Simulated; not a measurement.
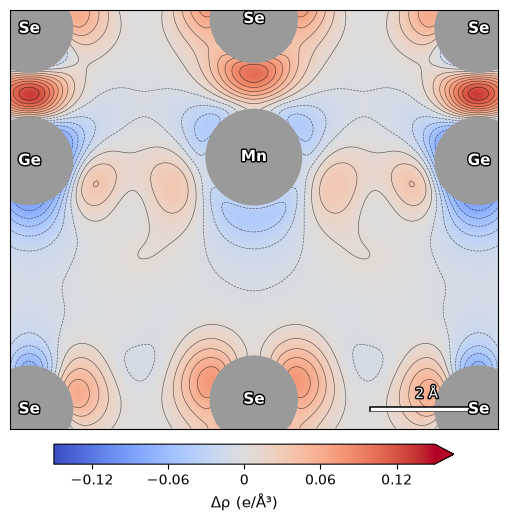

Figure. MnAg2GeSe4. Deformation density (self-consistent density less superposed neutral spherical atoms): a map on the (010) plane of the conventional cell, with grey discs over the atomic cores. Cores are masked to 0.9 Å (Mn), 0.9 Å (Ag), 0.8 Å (Ge) and 0.8 Å (Se).

Space group Pmn2_1; not relaxed (largest force 0.3 eV/Å); spin-polarised. Net moment 10.0 μB in the 16-atom cell of the calculation; other magnetic orders weren't tried. Another magnetic order may lie lower. The cell comes from a database of computed structures, not from a measurement.

Theory: DFT r2SCAN, scalar-relativistic, plane waves, PAW.

In a PAW calculation such maps are meaningful between the atoms, not at the nuclei.

### Describe the bonding charge.

Ge–Se (2.41 Å): Δρ is +0.14 e/Å³ at the midpoint, where it peaks: bond charge of a polar bond.
Mn–Se (2.52 Å): Δρ is +0.09 e/Å³ at the midpoint.
Ag–Se (2.64 Å): Δρ is +0.05 e/Å³ at the midpoint (this contact isn't in the plane drawn).
Over the whole cell, outside the masked cores, the largest gain, 0.14 e/Å³, lies 1.2 Å from a selenium nucleus and 1.3 Å from a germanium one, and the largest loss lies at the edge of the masked core of Ge.
The rearranged charge, half the integral of |Δρ|, is about 0.21 e an atom.
Bader charges: Mn +1.14, Ag +0.35, Ge +1.00 and Se −0.71 e.

Caution: this solution isn't shown to be the electronic ground state.

The run took 17 min on 4 threads of Arm Neoverse N1, with other jobs on the host, peak memory 4.6 GiB.
